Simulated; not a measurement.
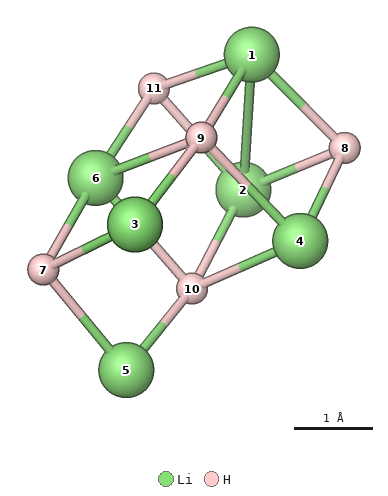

*The structure (ball-and-stick view, seen at a tilt; atoms are numbered from 1 in the order of the input). Sticks mark near contacts.*

Bond lengths as drawn: H–Li 1.81 to 1.99 Å and Li–Li 2.47 Å.

## Run report: Li$_{6}$H$_{5}$ (charge −1), single-point calculation

- system: Li$_{6}$H$_{5}$, charge −1
- method: RKS PBE0-D4/def2-TZVPD

The geometry comes from this level: r2SCAN-D4/def2-TZVP.

**The input**
```yaml
crystal:
  periodic: [false, false, false]
  atoms:
    - {symbol: Li, position_ang: [-1.600402, -0.611517, 1.120899]}
    - {symbol: Li, position_ang: [-1.516129, 1.308711, -0.428039]}
    - {symbol: Li, position_ang: [1.904568, -1.364705, 0.535895]}
    - {symbol: Li, position_ang: [0.448873, 0.952251, 1.204544]}
    - {symbol: Li, position_ang: [1.996141, 0.706932, -1.130041]}
    - {symbol: Li, position_ang: [-0.119163, -0.789317, -0.985643]}
    - {symbol: H, position_ang: [1.690069, -1.071687, -1.235807]}
    - {symbol: H, position_ang: [-1.363947, 1.169360, 1.373282]}
    - {symbol: H, position_ang: [0.185939, -0.996477, 0.973322]}
    - {symbol: H, position_ang: [0.280528, 1.151609, -0.758198]}
    - {symbol: H, position_ang: [-1.906488, -0.455159, -0.670213]}
basis:
  gaussian: {orbitals: def2-TZVPD}
total_charge: -1
hamiltonian: {xc: pbe0, dispersion: d4}
output: {orbitals: {seedname: orbitals}}
```

Hardware: 4 threads of Arm Neoverse V2, 23 GiB of memory available, shared host.

Launched with:
```bash
dft run in.yaml --threads 4 --pin off --events-out ev --progress --plain --max-ram 3916MiB
```

**Log**
```
Functional definition: PBE0
  name "PBE0"
  cite "Adamo & Barone, J. Chem. Phys. 110, 6158 (1999) doi:10.1063/1.478522"
  cite "Perdew, Burke & Ernzerhof, Phys. Rev. Lett. 77, 3865 (1996) doi:10.1103/PhysRevLett.77.3865"
  parent pbe
  parameter a = 0.25
  parameter kappa = 0.804
  parameter beta = 0.06672455060314922
  exchange = (1 - a)*pbe_x(kappa = kappa, mu = beta*pi^2/3) + a*exact_x
  correlation = pbe_c(beta = beta)
1245 factors; their error is unknown
mean field evaluation 1: about -1304.8784 eV, gradient 2.3e1 eV
mean field evaluation 2: about -1302.2328 eV, gradient 2.4e1 eV
mean field evaluation 4: about -1307.9632 eV, gradient 1.5e0 eV
mean field evaluation 8: about -1307.9937 eV, gradient 1.2e-1 eV
mean field evaluation 16: about -1307.9944 eV, gradient 8.1e-5 eV
mean field evaluation 32: about -1307.9042 eV, gradient 2.6e0 eV
mean field -1307.99441799 eV, -48.0679082708 hartree, gradient 1.8e-5 eV, S^2 0.000000; 6 other end points of the search recorded, 0 dependent functions left out
reference -1307.99444586 eV, -48.0679092950 hartree; 12, 12 occupied and 135, 135 virtual orbitals, 1245 factors
Total energy: -1308.27168679 eV, -48.0780977113 hartree
```

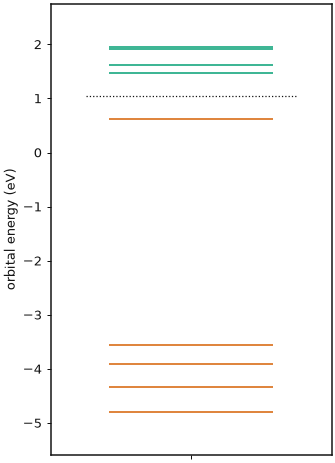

*Orbital energies near the frontier; the dotted line parts filled from empty levels, and levels within 0.02 eV of each other stand side by side.*

Highest filled 0.63 eV, lowest empty 1.46 eV, 0.83 eV apart.

**Results in brief**

```csv
quantity,value
outcome,converged
total energy,−1308.2717 eV
mean-field energy,−1307.9944 eV
dispersion energy,−0.2772 eV
SCF solution under orbital rotations,stable
HOMO,0.63 eV
LUMO,1.46 eV
wall time,2.6 s (CPU time 9.5 s)
peak memory,0.27 GiB
```

**Remarks**

The highest filled orbital lies above zero: either the extra electron isn't bound at this level, or the self-interaction error of the functional lifts the level.
